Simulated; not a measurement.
**FH₃O₂Si₂: one molecule under many settings**

How do the results and run time of FH₃O₂Si₂ respond when the settings are drawn wide?

Method: the settings change from run to run; program: unnamed code, Gaussian basis.

## 1. The geometry

The geometry comes from an earlier relaxation with PBE0-D4 in a triple-zeta def2 set; it is a stationary point, not always the lowest conformer.

8 atoms, charge 0, spin multiplicity 1.

Atoms are counted from 1 here; the program's logs count them from 0.

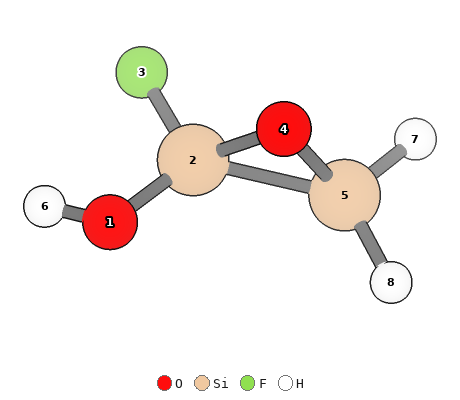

The geometry (oxygen red, silicon light orange, fluorine green, hydrogen white); atoms are numbered from 1 in the order of the file.

## 2. BHLYP/cc-pVDZ

Options: multiplicity 3, density fitting with def2-universal-jkfit, D3(BJ) with three-body dispersion.

The input, in.yaml:

```yaml
crystal:
  periodic: [false, false, false]
  atoms:
    - {symbol: O, position_ang: [-1.838931, 0.660683, 0.523093]}
    - {symbol: Si, position_ang: [-0.283100, 0.211823, 0.591335]}
    - {symbol: F, position_ang: [0.180267, 0.366376, 2.105392]}
    - {symbol: O, position_ang: [0.050745, -1.261347, -0.073700]}
    - {symbol: Si, position_ang: [1.048168, -0.271101, -1.064311]}
    - {symbol: H, position_ang: [-2.225520, 1.065825, 1.301999]}
    - {symbol: H, position_ang: [2.498955, -0.558888, -0.942784]}
    - {symbol: H, position_ang: [0.661516, -0.270571, -2.496722]}
basis:
  gaussian: {orbitals: cc-pVDZ, fitting: {mean_field: def2-universal-jkfit}}
magnetization: {spin_polarized: true, initial_magnetization: 2}
hamiltonian: {xc: {name: BHLYP}, dispersion: d3bjatm}
output: {forces: true}
```

Command:

```bash
$ dft run in.yaml --threads 2 --pin off --events-out ev --progress --plain --max-ram 4352MiB
```

The program printed:

```text
Functional definition: BHLYP
  name "BHLYP"
  cite "Becke, J. Chem. Phys. 98, 1372 (1993) doi:10.1063/1.464304"
  cite "Becke, Phys. Rev. A 38, 3098 (1988) doi:10.1103/PhysRevA.38.3098"
  cite "Lee, Yang & Parr, Phys. Rev. B 37, 785 (1988) doi:10.1103/PhysRevB.37.785"
  parameter a = 0.5
  exchange = (1 - a)*b88_x + a*exact_x
  correlation = lyp_c
541 factors; integrals over basis functions are off by at most 3.5e-1 eV
mean field evaluation 1: about -22604.3788 eV, gradient 4.2e1 eV
mean field evaluation 2: about -22599.2703 eV, gradient 5.6e1 eV
mean field evaluation 4: about -22610.7991 eV, gradient 3.0e0 eV
mean field evaluation 8: about -22610.8526 eV, gradient 1.5e-1 eV
mean field evaluation 16: about -22610.8533 eV, gradient 4.8e-4 eV
mean field -22610.85330752 eV, -830.9335328644 hartree, gradient 5.3e-5 eV, S^2 2.008222; 0 other end points of the search recorded, 0 dependent functions left out
the calculation of the forces begins
reference -22610.85347270 eV, -830.9335389347 hartree; 29, 27 occupied and 64, 66 virtual orbitals, 541 factors
Total energy: -22611.10841004 eV, -830.9429077091 hartree
Atom 0 at    -1.838931     0.660683     0.523093 Å, force    -1.279778    -0.059512    -0.074352 eV/Å
Atom 1 at    -0.283100     0.211823     0.591335 Å, force    -3.651534     1.518988     3.721150 eV/Å
Atom 2 at     0.180267     0.366376     2.105392 Å, force     0.573454    -0.219322     1.798938 eV/Å
Atom 3 at     0.050745    -1.261347    -0.073700 Å, force     0.345456     0.641573    -0.285885 eV/Å
Atom 4 at     1.048168    -0.271101    -1.064311 Å, force     4.606861    -1.018766    -5.644797 eV/Å
Atom 5 at    -2.225520     1.065825     1.301999 Å, force     0.007442     0.020791    -0.064864 eV/Å
Atom 6 at     2.498955    -0.558888    -0.942784 Å, force    -0.130784    -0.467378     0.421696 eV/Å
Atom 7 at     0.661516    -0.270571    -2.496722 Å, force    -0.471117    -0.416372     0.128114 eV/Å
Dipole moment:    -0.199461     0.277039     0.154348 e Å
```

It took 3.1 s on 2 threads of Arm Neoverse V1, shared host.

Largest force 7.357 eV/Å, dipole 1.80 D, ⟨S²⟩ 2.008.

## 3. SVWN5/cc-pVTZ-DK

Options: high accuracy.

Changes to in.yaml since step 2:

```diff
@@ -12,5 +12,5 @@
 basis:
-  gaussian: {orbitals: cc-pVDZ, fitting: {mean_field: def2-universal-jkfit}}
-magnetization: {spin_polarized: true, initial_magnetization: 2}
-hamiltonian: {xc: {name: BHLYP}, dispersion: d3bjatm}
+  gaussian: {orbitals: cc-pVTZ-DK}
+hamiltonian: {xc: {name: SVWN5}}
+accuracy: high
 output: {forces: true}
```

Same command.

The program printed:

```text
Functional definition: SVWN5
  name "SVWN5"
  cite "Dirac, Proc. Camb. Phil. Soc. 26, 376 (1930) doi:10.1017/S0305004100016108"
  cite "Slater, Phys. Rev. 81, 385 (1951) doi:10.1103/PhysRev.81.385"
  cite "Vosko, Wilk & Nusair, Can. J. Phys. 58, 1200 (1980) doi:10.1139/p80-159"
  exchange = slater_x
  correlation = vwn5_c
3478 factors; integrals over basis functions are off by at most 4.9e-9 eV
mean field evaluation 1: about -22538.4187 eV, gradient 8.9e1 eV
mean field evaluation 2: about -22442.8856 eV, gradient 2.2e2 eV
mean field evaluation 4: about -22549.7095 eV, gradient 2.8e1 eV
mean field evaluation 8: about -22550.8189 eV, gradient 4.8e-1 eV
mean field evaluation 16: about -22550.8145 eV, gradient 6.8e-5 eV
mean field -22550.81445099 eV, -828.7271455830 hartree, gradient 5.0e-8 eV, S^2 0.000000; 0 other end points of the search recorded, 0 dependent functions left out
the calculation of the forces begins
reference -22550.81445479 eV, -828.7271457225 hartree; 28, 28 occupied and 172, 172 virtual orbitals, 3478 factors
Total energy: -22550.81445479 eV, -828.7271457225 hartree
Relativity: scalar
Atom 0 at    -1.838931     0.660683     0.523093 Å, force     0.072322    -0.266815    -0.511480 eV/Å
Atom 1 at    -0.283100     0.211823     0.591335 Å, force     0.008914     0.256746    -0.152914 eV/Å
Atom 2 at     0.180267     0.366376     2.105392 Å, force     0.078682    -0.002203     0.305884 eV/Å
Atom 3 at     0.050745    -1.261347    -0.073700 Å, force    -0.145842    -0.403757     0.077888 eV/Å
Atom 4 at     1.048168    -0.271101    -1.064311 Å, force     0.072213     0.230012    -0.038060 eV/Å
Atom 5 at    -2.225520     1.065825     1.301999 Å, force    -0.225169     0.259721     0.497699 eV/Å
Atom 6 at     2.498955    -0.558888    -0.942784 Å, force     0.213826    -0.058638     0.031568 eV/Å
Atom 7 at     0.661516    -0.270571    -2.496722 Å, force    -0.074946    -0.015066    -0.210587 eV/Å
Dipole moment:    -0.040969     0.310198    -0.013451 e Å
```

Run time: 15 s. Hardware: 2 threads of Arm Neoverse V1, shared host; peak memory 0.91 GiB.

Largest force 0.605 eV/Å, dipole 1.50 D.

## 4. wB97M-V/STO-3G

Options: coordinates scaled by 1.12.

The input, in.yaml:

```yaml
crystal:
  periodic: [false, false, false]
  atoms:
    - {symbol: O, position_ang: [-2.059602, 0.739965, 0.585864]}
    - {symbol: Si, position_ang: [-0.317072, 0.237241, 0.662295]}
    - {symbol: F, position_ang: [0.201899, 0.410341, 2.358039]}
    - {symbol: O, position_ang: [0.056835, -1.412708, -0.082544]}
    - {symbol: Si, position_ang: [1.173948, -0.303633, -1.192028]}
    - {symbol: H, position_ang: [-2.492582, 1.193724, 1.458239]}
    - {symbol: H, position_ang: [2.798830, -0.625954, -1.055918]}
    - {symbol: H, position_ang: [0.740898, -0.303039, -2.796329]}
basis:
  gaussian: {orbitals: STO-3G}
hamiltonian: {xc: {name: wB97M-V}}
output: {forces: true}
```

Launched as before.

The program printed:

```text
Functional definition: wB97M-V
  name "wB97M-V"
  cite "Mardirossian & Head-Gordon, J. Chem. Phys. 144, 214110 (2016) doi:10.1063/1.4952647"
  cite "Becke, J. Chem. Phys. 107, 8554 (1997) doi:10.1063/1.475007"
  cite "Vydrov & Van Voorhis, J. Chem. Phys. 133, 244103 (2010) doi:10.1063/1.3521275"
  # Of w^i u^j: cxij and so on, Table III.
  parameter omega = 0.3/bohr
  parameter cx = 0.15
  parameter cx01 = 1.007
  parameter cx10 = 0.259
  parameter css00 = 0.443
  parameter css04 = -1.437
  parameter css10 = -4.535
  parameter css20 = -3.390
  parameter css43 = 4.278
  parameter cos00 = 1.000
  parameter cos10 = 1.358
  parameter cos20 = 2.924
  parameter cos21 = -8.812
  parameter cos60 = -1.390
  parameter cos61 = 9.142
  parameter b = 6.0
  parameter c = 0.01
  gx(w, u) = 1 - cx + cx01*u + cx10*w
  gss(w, u) = css00 + css04*u^4 + css10*w + css20*w^2 + css43*w^4*u^3
  gos(w, u) = cos00 + cos10*w + (cos20 + cos21*u)*w^2 + (cos60 + cos61*u)*w^6
  exchange = spin_sum(e_x_unif_sr(omega)*gx(b97_w, b97_u_x)) + cx*exact_x_sr(omega) + exact_x_lr(omega)
  correlation = spin_sum(e_c_pw_mod_same_spin*gss(b97_w, b97_u_same))
      + integral(e_c_pw_mod_opposite_spin*gos(b97_w_opposite, b97_u_opposite)) + vv10(b, c)
447 factors; integrals over basis functions are off by at most 4.0e-5 eV
171 factors; integrals over basis functions are off by at most 2.1e-6 eV
mean field evaluation 1: about -22325.2240 eV, gradient 4.6e1 eV
mean field evaluation 2: about -22315.0368 eV, gradient 8.2e1 eV
mean field evaluation 4: about -22334.5361 eV, gradient 4.2e0 eV
mean field evaluation 8: about -22334.5761 eV, gradient 9.1e-2 eV
mean field evaluation 16: about -22334.5762 eV, gradient 7.1e-5 eV
mean field -22334.57617423 eV, -820.7805354834 hartree, gradient 1.6e-5 eV, S^2 0.000000; 0 other end points of the search recorded, 0 dependent functions left out
the calculation of the forces begins
reference -22334.57620051 eV, -820.7805364493 hartree; 28, 28 occupied and 8, 8 virtual orbitals, 447 factors
Total energy: -22334.57620051 eV, -820.7805364493 hartree
Atom 0 at    -2.059602     0.739965     0.585864 Å, force     0.765075    -0.116606     0.571409 eV/Å
Atom 1 at    -0.317072     0.237241     0.662295 Å, force     1.029198    -1.228900     0.466469 eV/Å
Atom 2 at     0.201899     0.410341     2.358039 Å, force    -1.056072    -0.402373    -3.539710 eV/Å
Atom 3 at     0.056835    -1.412708    -0.082544 Å, force     0.814675     3.157571    -0.426174 eV/Å
Atom 4 at     1.173948    -0.303633    -1.192028 Å, force    -1.108986    -0.843661     1.015679 eV/Å
Atom 5 at    -2.492582     1.193724     1.458239 Å, force     2.205300    -1.102186    -1.338971 eV/Å
Atom 6 at     2.798830    -0.625954    -1.055918 Å, force    -3.545345     0.612657    -0.256206 eV/Å
Atom 7 at     0.740898    -0.303039    -2.796329 Å, force     0.896155    -0.076503     3.507502 eV/Å
Dipole moment:     0.067697     0.408447     0.056903 e Å
```

Run time: 4.6 s. Hardware: 2 threads of Arm Neoverse V1, shared host.

Largest force 3.716 eV/Å, dipole 2.01 D.

## 5. revPBE/def2-SVPD

This run has atoms shaken by 0.15 Å, finite nuclei.

The input, in.yaml:

```yaml
crystal:
  periodic: [false, false, false]
  atoms:
    - {symbol: O, position_ang: [-1.882400, 0.429453, 0.807314]}
    - {symbol: Si, position_ang: [-0.262658, 0.140215, 0.693562]}
    - {symbol: F, position_ang: [0.068238, 0.069780, 1.931830]}
    - {symbol: O, position_ang: [0.083744, -1.230135, -0.291356]}
    - {symbol: Si, position_ang: [1.336152, -0.412121, -1.000470]}
    - {symbol: H, position_ang: [-2.246357, 1.121620, 1.440234]}
    - {symbol: H, position_ang: [2.557319, -0.863512, -0.910238]}
    - {symbol: H, position_ang: [0.647140, -0.184079, -2.410871]}
basis:
  gaussian: {orbitals: def2-SVPD, nuclear_model: gaussian}
hamiltonian: {xc: {name: revPBE}}
output: {forces: true}
```

Same command.

The program printed:

```text
Functional definition: revPBE
  name "revPBE"
  cite "Zhang & Yang, Phys. Rev. Lett. 80, 890 (1998) doi:10.1103/PhysRevLett.80.890"
  cite "Perdew, Burke & Ernzerhof, Phys. Rev. Lett. 77, 3865 (1996) doi:10.1103/PhysRevLett.77.3865"
  parameter kappa = 1.245
  parameter beta = 0.06672455060314922
  exchange = pbe_x(kappa = kappa, mu = beta*pi^2/3)
  correlation = pbe_c(beta = beta)
1203 factors; their error is unknown
mean field evaluation 1: about -22583.3166 eV, gradient 9.1e1 eV
mean field evaluation 2: about -22442.3485 eV, gradient 2.4e2 eV
mean field evaluation 4: about -22596.1505 eV, gradient 2.9e1 eV
mean field evaluation 8: about -22597.7425 eV, gradient 5.1e-1 eV
mean field evaluation 16: about -22597.7052 eV, gradient 1.2e-3 eV
mean field -22597.70524360 eV, -830.4503504277 hartree, gradient 4.2e-5 eV, S^2 0.000000; 0 other end points of the search recorded, 0 dependent functions left out
the calculation of the forces begins
reference -22597.70530571 eV, -830.4503527102 hartree; 28, 28 occupied and 113, 113 virtual orbitals, 1203 factors
Total energy: -22597.70530571 eV, -830.4503527102 hartree
Atom 0 at    -1.882400     0.429453     0.807314 Å, force    -2.095083     1.332102    -0.144987 eV/Å
Atom 1 at    -0.262658     0.140215     0.693562 Å, force    -6.231648     1.312420   -30.391323 eV/Å
Atom 2 at     0.068238     0.069780     1.931830 Å, force     9.110517    -1.976234    30.533115 eV/Å
Atom 3 at     0.083744    -1.230135    -0.291356 Å, force    -2.174214    -1.953652     2.095552 eV/Å
Atom 4 at     1.336152    -0.412121    -1.000470 Å, force    -5.591249     4.263251    -1.845071 eV/Å
Atom 5 at    -2.246357     1.121620     1.440234 Å, force     0.772721    -1.113036    -1.027629 eV/Å
Atom 6 at     2.557319    -0.863512    -0.910238 Å, force     4.868452    -1.875237     0.209921 eV/Å
Atom 7 at     0.647140    -0.184079    -2.410871 Å, force     1.340505     0.010386     0.570422 eV/Å
Dipole moment:     0.191073     0.296508     0.266573 e Å
```

Wall time 2.6 s (2 threads of Arm Neoverse V1, shared host).

Largest force 31.925 eV/Å, dipole 2.12 D.

## 6. PBEsol/pcseg-2

This run has multiplicity 3, atoms shaken by 0.03 Å, a point charge of 2.00 e beside it.

The input, in.yaml:

```yaml
crystal:
  periodic: [false, false, false]
  atoms:
    - {symbol: O, position_ang: [-1.824790, 0.615044, 0.490943]}
    - {symbol: Si, position_ang: [-0.301524, 0.219310, 0.621249]}
    - {symbol: F, position_ang: [0.152375, 0.367296, 2.087117]}
    - {symbol: O, position_ang: [0.043023, -1.224475, -0.030914]}
    - {symbol: Si, position_ang: [1.027045, -0.252998, -1.040650]}
    - {symbol: H, position_ang: [-2.237396, 1.035754, 1.314161]}
    - {symbol: H, position_ang: [2.519708, -0.542803, -0.885472]}
    - {symbol: H, position_ang: [0.654448, -0.236084, -2.594069]}
basis:
  gaussian: {orbitals: pcseg-2, point_charges: [{charge: 2.00, position_ang: [6.789, 0.398, 0.279]}]}
magnetization: {spin_polarized: true, initial_magnetization: 2}
hamiltonian: {xc: {name: PBEsol}}
output: {forces: true}
```

Same command.

The program printed:

```text
Functional definition: PBEsol
  name "PBEsol"
  cite "Perdew et al., Phys. Rev. Lett. 100, 136406 (2008) doi:10.1103/PhysRevLett.100.136406"
  cite "Perdew, Burke & Ernzerhof, Phys. Rev. Lett. 77, 3865 (1996) doi:10.1103/PhysRevLett.77.3865"
  parent pbesol
  exchange = pbesol_x
  correlation = pbesol_c
1135 factors; their error is unknown
mean field evaluation 1: about -22542.7605 eV, gradient 5.8e1 eV
mean field evaluation 2: about -22478.2084 eV, gradient 1.4e2 eV
mean field evaluation 4: about -22553.1597 eV, gradient 1.5e1 eV
mean field evaluation 8: about -22553.8794 eV, gradient 2.6e-1 eV
mean field evaluation 16: about -22553.8287 eV, gradient 2.3e-3 eV
mean field -22553.82870022 eV, -828.8379171990 hartree, gradient 5.2e-5 eV, S^2 2.003635; 2 other end points of the search recorded, 0 dependent functions left out
the calculation of the forces begins
reference -22553.82875430 eV, -828.8379191864 hartree; 29, 27 occupied and 171, 173 virtual orbitals, 1135 factors
Total energy: -22553.82875430 eV, -828.8379191864 hartree
Atom 0 at    -1.824790     0.615044     0.490943 Å, force    -2.236768     0.947076     1.205997 eV/Å
Atom 1 at    -0.301524     0.219310     0.621249 Å, force    -2.829718     0.806449     2.093337 eV/Å
Atom 2 at     0.152375     0.367296     2.087117 Å, force     0.974009     0.080444     2.348650 eV/Å
Atom 3 at     0.043023    -1.224475    -0.030914 Å, force     0.995310     0.281811    -0.855434 eV/Å
Atom 4 at     1.027045    -0.252998    -1.040650 Å, force     3.004023    -0.939873    -5.203193 eV/Å
Atom 5 at    -2.237396     1.035754     1.314161 Å, force     0.394347    -0.501458    -1.350096 eV/Å
Atom 6 at     2.519708    -0.542803    -0.885472 Å, force    -0.149424    -0.326717     0.344848 eV/Å
Atom 7 at     0.654448    -0.236084    -2.594069 Å, force     0.007236    -0.290416     1.473635 eV/Å
Dipole moment:    -0.784546     0.350397     0.319693 e Å
```

It took 7 s on 2 threads of Arm Neoverse V1, shared host.

Largest force 6.081 eV/Å, dipole 4.40 D, ⟨S²⟩ 2.004.

## 7. SVWN5/def2-mTZVP

This run has multiplicity 3, atoms shaken by 0.03 Å, the search for lower states set to full.

The input, in.yaml:

```yaml
crystal:
  periodic: [false, false, false]
  atoms:
    - {symbol: O, position_ang: [-1.866911, 0.664647, 0.557754]}
    - {symbol: Si, position_ang: [-0.233685, 0.224934, 0.604966]}
    - {symbol: F, position_ang: [0.221082, 0.345645, 2.131656]}
    - {symbol: O, position_ang: [0.095150, -1.190622, -0.065615]}
    - {symbol: Si, position_ang: [1.037358, -0.295480, -1.037288]}
    - {symbol: H, position_ang: [-2.214268, 1.027777, 1.275005]}
    - {symbol: H, position_ang: [2.522103, -0.550452, -0.947487]}
    - {symbol: H, position_ang: [0.669115, -0.284948, -2.452709]}
basis:
  gaussian: {orbitals: def2-mTZVP}
magnetization: {spin_polarized: true, initial_magnetization: 2}
hamiltonian: {xc: {name: SVWN5}}
scf: {lower_state_search: full}
output: {forces: true}
```

Same command.

The program printed:

```text
Functional definition: SVWN5
  name "SVWN5"
  cite "Dirac, Proc. Camb. Phil. Soc. 26, 376 (1930) doi:10.1017/S0305004100016108"
  cite "Slater, Phys. Rev. 81, 385 (1951) doi:10.1103/PhysRev.81.385"
  cite "Vosko, Wilk & Nusair, Can. J. Phys. 58, 1200 (1980) doi:10.1139/p80-159"
  exchange = slater_x
  correlation = vwn5_c
1007 factors; their error is unknown
mean field evaluation 1: about -22495.6354 eV, gradient 6.3e1 eV
mean field evaluation 2: about -22413.9635 eV, gradient 1.5e2 eV
mean field evaluation 4: about -22506.4989 eV, gradient 2.1e1 eV
mean field evaluation 8: about -22508.1655 eV, gradient 4.2e-1 eV
mean field evaluation 16: about -22508.1545 eV, gradient 2.7e-4 eV
mean field evaluation 32: about -22490.7203 eV, gradient 5.6e1 eV
mean field evaluation 64: about -22053.9923 eV, gradient 2.6e2 eV
mean field evaluation 96: about -22508.1647 eV, gradient 4.0e-2 eV
mean field evaluation 128: about -21927.7218 eV, gradient 2.9e2 eV
mean field evaluation 160: about -22458.6801 eV, gradient 9.6e1 eV
mean field evaluation 192: about -22508.1545 eV, gradient 1.2e-2 eV
mean field -22508.15445208 eV, -827.1594195390 hartree, gradient 5.0e-5 eV, S^2 2.001978; 10 other end points of the search recorded, 0 dependent functions left out
the calculation of the forces begins
reference -22508.15449115 eV, -827.1594209746 hartree; 29, 27 occupied and 91, 93 virtual orbitals, 1007 factors
Total energy: -22508.15449115 eV, -827.1594209746 hartree
Atom 0 at    -1.866911     0.664647     0.557754 Å, force     3.774762    -3.766907    -6.030034 eV/Å
Atom 1 at    -0.233685     0.224934     0.604966 Å, force    -5.229113     3.366485     4.899937 eV/Å
Atom 2 at     0.221082     0.345645     2.131656 Å, force     0.293416    -0.325613     0.653333 eV/Å
Atom 3 at     0.095150    -1.190622    -0.065615 Å, force    -0.601672    -1.382917     0.342389 eV/Å
Atom 4 at     1.037358    -0.295480    -1.037288 Å, force     5.355243    -0.616199    -5.683588 eV/Å
Atom 5 at    -2.214268     1.027777     1.275005 Å, force    -2.741368     3.071087     5.839464 eV/Å
Atom 6 at     2.522103    -0.550452    -0.947487 Å, force    -0.245284    -0.168938     0.445950 eV/Å
Atom 7 at     0.669115    -0.284948    -2.452709 Å, force    -0.605984    -0.176998    -0.467452 eV/Å
Dipole moment:    -0.108345     0.175982     0.073172 e Å
```

It took 8.5 s on 2 threads of Arm Neoverse V1, shared host.

Largest force 8.050 eV/Å, dipole 1.05 D, ⟨S²⟩ 2.002.

## 8. PBEsol/pcseg-2

Options: atoms shaken by 0.08 Å.

The input, in.yaml:

```yaml
crystal:
  periodic: [false, false, false]
  atoms:
    - {symbol: O, position_ang: [-1.972099, 0.743578, 0.589502]}
    - {symbol: Si, position_ang: [-0.275538, 0.162955, 0.680725]}
    - {symbol: F, position_ang: [0.083048, 0.360616, 2.171477]}
    - {symbol: O, position_ang: [0.072811, -1.430692, -0.054428]}
    - {symbol: Si, position_ang: [1.097371, -0.219611, -1.070858]}
    - {symbol: H, position_ang: [-2.267041, 1.151103, 1.250117]}
    - {symbol: H, position_ang: [2.468725, -0.554578, -0.925161]}
    - {symbol: H, position_ang: [0.626298, -0.407827, -2.445149]}
basis:
  gaussian: {orbitals: pcseg-2}
hamiltonian: {xc: {name: PBEsol}}
output: {forces: true}
```

Launched as before.

The program printed:

```text
Functional definition: PBEsol
  name "PBEsol"
  cite "Perdew et al., Phys. Rev. Lett. 100, 136406 (2008) doi:10.1103/PhysRevLett.100.136406"
  cite "Perdew, Burke & Ernzerhof, Phys. Rev. Lett. 77, 3865 (1996) doi:10.1103/PhysRevLett.77.3865"
  parent pbesol
  exchange = pbesol_x
  correlation = pbesol_c
1135 factors; their error is unknown
mean field evaluation 1: about -22541.5007 eV, gradient 9.3e1 eV
mean field evaluation 2: about -22386.4577 eV, gradient 2.4e2 eV
mean field evaluation 4: about -22554.0027 eV, gradient 3.5e1 eV
mean field evaluation 8: about -22555.9203 eV, gradient 1.0e0 eV
mean field evaluation 16: about -22555.8700 eV, gradient 3.5e-3 eV
mean field -22555.86999143 eV, -828.9129332673 hartree, gradient 6.3e-5 eV, S^2 0.000000; 0 other end points of the search recorded, 0 dependent functions left out
the calculation of the forces begins
reference -22555.87004043 eV, -828.9129350678 hartree; 28, 28 occupied and 172, 172 virtual orbitals, 1135 factors
Total energy: -22555.87004043 eV, -828.9129350678 hartree
Atom 0 at    -1.972099     0.743578     0.589502 Å, force     7.125711    -6.872093    -9.445814 eV/Å
Atom 1 at    -0.275538     0.162955     0.680725 Å, force    -2.969304    -1.581864    -3.283721 eV/Å
Atom 2 at     0.083048     0.360616     2.171477 Å, force     0.681290     0.127014     1.700089 eV/Å
Atom 3 at     0.072811    -1.430692    -0.054428 Å, force     0.223957     3.815244     0.595338 eV/Å
Atom 4 at     1.097371    -0.219611    -1.070858 Å, force    -2.668137    -1.287774     1.654806 eV/Å
Atom 5 at    -2.267041     1.151103     1.250117 Å, force    -3.899600     5.624208     9.293477 eV/Å
Atom 6 at     2.468725    -0.554578    -0.925161 Å, force     1.553700    -0.123822     0.089656 eV/Å
Atom 7 at     0.626298    -0.407827    -2.445149 Å, force    -0.047617     0.299087    -0.603831 eV/Å
Dipole moment:     0.276526     0.454178    -0.061713 e Å
```

It took 2.9 s on 2 threads of Arm Neoverse V1, shared host.

Largest force 13.683 eV/Å, dipole 2.57 D.

(Part 1 of 2 ends here.)
